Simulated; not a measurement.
**Two runs on Pt**

System: Pt (P2₁/m, 2 atoms in the cell).
Method of run A: DFT PBEsol, scalar-relativistic, plane waves, PAW, PAW set soft_1, no spin polarisation.

The structure derives from an entry of the Crystallography Open Database. Text and figures count atoms from 1; the logs count them from 0 in places.

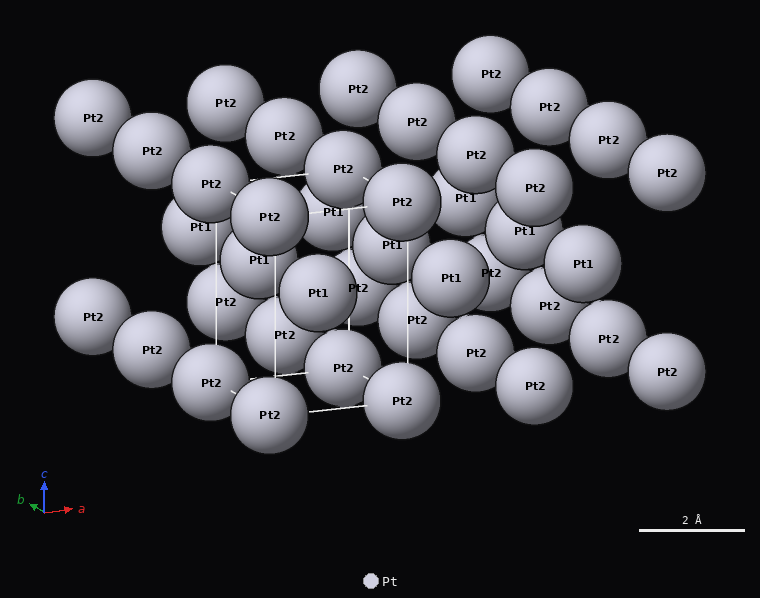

**Figure 1.** The structure as given in the input (spheres-only view of the cell of the calculation, repeated 3 × 3 × 1, seen slightly off an axis; atoms are numbered from 1 in the order of the input). An atom can appear more than once, as a periodic image.

## The input, run A
```yaml
crystal:
  lattice:
    - [0.0, -1.9589709029, -1.9589709029]
    - [0.0, 1.9589709029, -1.9589709029]
    - [3.9179418058, 0.0, 0.0]
  atoms:
    - { symbol: Pt, position: [0.5339974422, 0.4773350385, 0.5] }
    - { symbol: Pt, position: [-0.0339974422, 0.0226649615, 0.0] }
basis:
  ecutwfc: 420
kpoints:
  mp_grid: { grid: [16, 16, 12] }
hamiltonian:
  xc: pbesol
  pseudopotentials: { kind: paw, paw: { folder: soft_1 } }
scf:
  occupations: { method: gaussian, width: 0.15 }
output:
  forces: true
  stress: true
  eigenvalues: true
```

Command:
```bash
dft run input.yaml --threads 2 --pin off --max-ram 4096MiB --backend cpu --events-out ev --progress --plain --runs-dir out
```

Hardware: 2 threads of Arm Neoverse N1, 98 GiB of memory available, shared host.

## Output, shortened to warnings, some set-up lines, iterations and results (run A)
```
Warning: [file] the record states the generating functional pbe (its physics header spells it `PBE`), which answers neither for hamiltonian.xc's functional nor for the pbesol family's — results may be inconsistent (PPs are generated against a specific XC)
Basis set: ecut = 420 eV, 585 PW (Γ), exchange–correlation on 40×40×54 points (8 copies of the dense FFT grid, shifted against one another)
Symmetry: 4 space group operations
k-points: 910 of 3072
Initial density: superposition of atomic densities (chi_scale 0.1, normalization cell)
[...]
SCF iter   1: F=—  HF=-24771.447226 eV  |F-HF|=—  |Δ(HF+E_count)|=         —  Δρ=9.25e-2  dr2=2.42e0  ethr=3.10e-3  ⟨swp⟩=4.2  Hψ=73766  notcnv=0
SCF iter   2: F=—  HF=-24770.839456 eV  |F-HF|=—  |Δ(HF+E_count)|=   6.08e-1  Δρ=4.82e-2  dr2=6.43e-1  ethr=3.10e-3  ⟨swp⟩=2.8  Hψ=38479  notcnv=0
SCF iter   3: F=—  HF=-24770.637456 eV  |F-HF|=—  |Δ(HF+E_count)|=   2.02e-1  Δρ=6.65e-3  dr2=6.63e-3  ethr=1.79e-3  ⟨swp⟩=2.0  Hψ=32401  notcnv=0
SCF iter   4: F=—  HF=-24770.637266 eV  |F-HF|=—  |Δ(HF+E_count)|=   1.90e-4  Δρ=9.33e-4  dr2=2.37e-4  ethr=1.84e-5  ⟨swp⟩=1.1  Hψ=27354  notcnv=0
SCF iter   5: F=—  HF=-24770.637265 eV  |F-HF|=—  |Δ(HF+E_count)|=   5.36e-8  Δρ=2.55e-4  dr2=1.36e-5  ethr=6.59e-7  ⟨swp⟩=2.1  Hψ=28884  notcnv=0
SCF iter   6: F=—  HF=-24770.637258 eV  |F-HF|=—  |Δ(HF+E_count)|=   7.13e-6  Δρ=4.24e-5  dr2=3.46e-7  ethr=3.79e-8  ⟨swp⟩=2.0  Hψ=31276  notcnv=0
SCF iter   7: F=-24770.637258 eV  HF=-24770.637258 eV  |F-HF|=1.77e-9  |Δ(HF+E_count)|=   1.13e-9  Δρ=6.54e-6  dr2=7.48e-9  ethr=2.78e-10  ⟨swp⟩=4.1  Hψ=67113  notcnv=0
SCF 1 converged in 7 iterations: F = -24770.637258 eV  dr2 = 7.48e-9
SCF converged after 7 iterations
Free energy (F): -24770.637258 eV
Harris-Foulkes:  -24770.637258 eV  (|F-HF|=1.77e-9)
Internal energy: -24770.593877 eV  (E = F + TS)
E sigma→0 (E₀):  -24770.615568 eV
Entropy (-TS):   -0.043381 eV (-21.691 meV/atom)
Fermi energy:    23.329799 eV
--- Per-component energies (eV) ---
  E_band       = -261.492456
  E_kinetic    = 1194.715237
  E_local      = -2860.660787  (includes V_loc(G=0)·N_el)
  E_nonlocal   = 414.520405
  E_hartree    = 1086.314675
  E_xc         = -462.489217
  E_vxc        = -542.421693  (∫ρ·V_xc dr)
  E_paw        = -18691.915904  (= ΣΔE_a)
  E_vpaw       = -640.274892  (= ΣTr[D̂ρ^β])
  E_aug_tail   = 0.002210  (compensation charges beyond the density's cutoff)
  E_ewald      = -5451.654558
  E_core_change = 0.574062  (= ΣΔE_core)
  E_smearing   = -0.043381  (= −TS)
  E_closure    = -0.000000  (closes the sum)
  Σ components = -24770.637258   (vs F -24770.637258, Δ=0.00e0)
--- Forces (eV/Å), atoms counted from 1 ---
  atom   1  Pt     0.00000000     1.32841801     0.15271438
  atom   2  Pt     0.00000000    -1.32841801    -0.15271438
  max |Σ_I F_I| component: 2.22e-16 eV/Å
--- Stress (GPa, compression-positive) ---
        6.794168       0.000000       0.000000
        0.000000       4.343124      -0.451145
        0.000000      -0.451145       0.028624
  P = ⅓ Tr σ = 3.7220 GPa (37.220 kbar)
```

The input of run B differs as follows (lines with − go, lines with + come):
```diff
-    - { symbol: Pt, position: [0.5339974422, 0.4773350385, 0.5] }
-    - { symbol: Pt, position: [-0.0339974422, 0.0226649615, 0.0] }
+    - { symbol: Pt, position: [0.5339974422, 0.5, 0.5] }
+    - { symbol: Pt, position: [-0.0339974422, 0.0, 0.0] }
```

Predict how the results change.

With the same functional and potentials, run B lies 27.1 meV per atom lower. The pressure goes from 3.72 to 2.51 GPa. The largest force goes from 1.337 to 0.974 eV/Å. The number of SCF iterations is the same. The irreducible k-points go from 910 to 567. On the same kind of shared host run B took about 0.63 times as long.

## Output, shortened to warnings, some set-up lines, iterations and results (run B)
```
Warning: [file] the record states the generating functional pbe (its physics header spells it `PBE`), which answers neither for hamiltonian.xc's functional nor for the pbesol family's — results may be inconsistent (PPs are generated against a specific XC)
Basis set: ecut = 420 eV, 585 PW (Γ), exchange–correlation on 40×40×54 points (8 copies of the dense FFT grid, shifted against one another)
Symmetry: 8 space group operations
k-points: 567 of 3072
Initial density: superposition of atomic densities (chi_scale 0.1, normalization cell)
[...]
SCF iter   1: F=—  HF=-24771.507803 eV  |F-HF|=—  |Δ(HF+E_count)|=         —  Δρ=9.28e-2  dr2=2.44e0  ethr=3.10e-3  ⟨swp⟩=4.2  Hψ=45985  notcnv=0
SCF iter   2: F=—  HF=-24770.895271 eV  |F-HF|=—  |Δ(HF+E_count)|=   6.13e-1  Δρ=4.83e-2  dr2=6.47e-1  ethr=3.10e-3  ⟨swp⟩=2.8  Hψ=23876  notcnv=0
SCF iter   3: F=—  HF=-24770.691707 eV  |F-HF|=—  |Δ(HF+E_count)|=   2.04e-1  Δρ=6.67e-3  dr2=6.65e-3  ethr=1.80e-3  ⟨swp⟩=2.0  Hψ=20169  notcnv=0
SCF iter   4: F=—  HF=-24770.691523 eV  |F-HF|=—  |Δ(HF+E_count)|=   1.84e-4  Δρ=9.39e-4  dr2=2.42e-4  ethr=1.85e-5  ⟨swp⟩=1.1  Hψ=17012  notcnv=0
SCF iter   5: F=—  HF=-24770.691522 eV  |F-HF|=—  |Δ(HF+E_count)|=   7.38e-7  Δρ=2.58e-4  dr2=1.39e-5  ethr=6.72e-7  ⟨swp⟩=2.2  Hψ=18143  notcnv=0
SCF iter   6: F=—  HF=-24770.691524 eV  |F-HF|=—  |Δ(HF+E_count)|=   1.66e-6  Δρ=4.25e-5  dr2=3.54e-7  ethr=3.86e-8  ⟨swp⟩=2.0  Hψ=19381  notcnv=0
SCF iter   7: F=-24770.691524 eV  HF=-24770.691524 eV  |F-HF|=1.74e-9  |Δ(HF+E_count)|=   3.74e-9  Δρ=6.52e-6  dr2=7.46e-9  ethr=2.78e-10  ⟨swp⟩=4.1  Hψ=41829  notcnv=0
SCF 1 converged in 7 iterations: F = -24770.691524 eV  dr2 = 7.46e-9
SCF converged after 7 iterations
Free energy (F): -24770.691524 eV
Harris-Foulkes:  -24770.691524 eV  (|F-HF|=1.74e-9)
Internal energy: -24770.649586 eV  (E = F + TS)
E sigma→0 (E₀):  -24770.670555 eV
Entropy (-TS):   -0.041937 eV (-20.969 meV/atom)
Fermi energy:    23.328115 eV
--- Per-component energies (eV) ---
  E_band       = -261.414730
  E_kinetic    = 1194.427871
  E_local      = -2855.521451  (includes V_loc(G=0)·N_el)
  E_nonlocal   = 414.436766
  E_hartree    = 1083.865457
  E_xc         = -462.422052
  E_vxc        = -542.333766  (∫ρ·V_xc dr)
  E_paw        = -18691.843111  (= ΣΔE_a)
  E_vpaw       = -640.155007  (= ΣTr[D̂ρ^β])
  E_aug_tail   = 0.002198  (compensation charges beyond the density's cutoff)
  E_ewald      = -5454.169329
  E_core_change = 0.574062  (= ΣΔE_core)
  E_smearing   = -0.041937  (= −TS)
  E_closure    = 0.000000  (closes the sum)
  Σ components = -24770.691524   (vs F -24770.691524, Δ=0.00e0)
--- Forces (eV/Å), atoms counted from 1 ---
  atom   1  Pt     0.00000000     0.68877039     0.68877039
  atom   2  Pt     0.00000000    -0.68877039    -0.68877039
  max |Σ_I F_I| component: 0.00e0 eV/Å
--- Stress (GPa, compression-positive) ---
        4.354885       0.000000       0.000000
        0.000000       1.584092      -0.850523
        0.000000      -0.850523       1.584092
  P = ⅓ Tr σ = 2.5077 GPa (25.077 kbar)
```

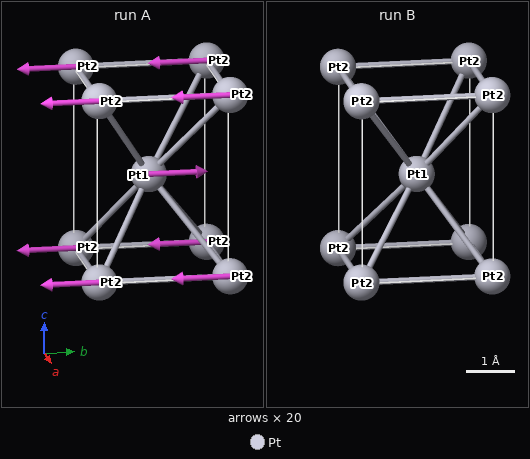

**Figure 2.** The two input geometries at one scale (ball-and-stick view of the cell of the calculation, seen slightly off an axis). The pink arrows on the first give the shifts of the atoms relative to the cell, with their mean removed, magnified 20 times. The largest moves, 0.063 Å, are those of Pt1 and Pt2. (The mean shift of all atoms is removed.) The lattice vectors keep their values. Among the contacts that change: Pt1–Pt2 2.748 → 2.681 Å.

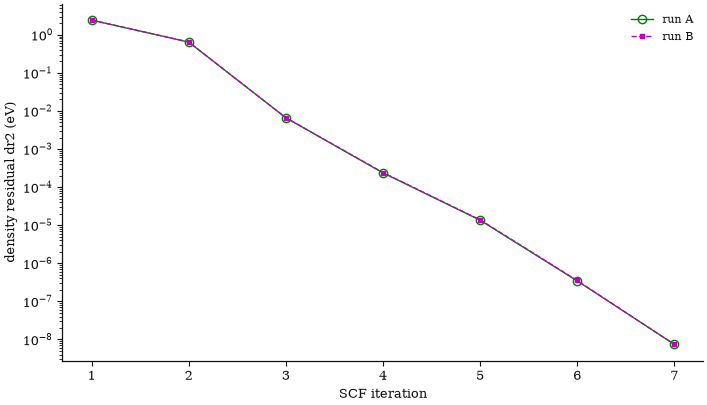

**Figure 3.** Convergence of the two runs: density residual dr2 against the SCF iteration. Run A takes 7 iterations in all, and run B takes 7.

## The two runs side by side

```csv
quantity,run A,run B
outcome,converged,converged
free energy per atom (eV),−12385.3186,−12385.3458
"energy per atom, smearing taken to zero (eV)",−12385.3078,−12385.3353
gap on the mesh (eV),0.00,0.00
pressure (GPa),3.72,2.51
largest force (eV/Å),1.337,0.974
SCF iterations,7,7
irreducible k-points,910,567
plane waves at Γ,585,585
wall time (shared host),23 s,14 s
```

For both runs: Warnings: the PAW datasets were made with another functional. Spin–orbit coupling is left out, which matters for Pt.
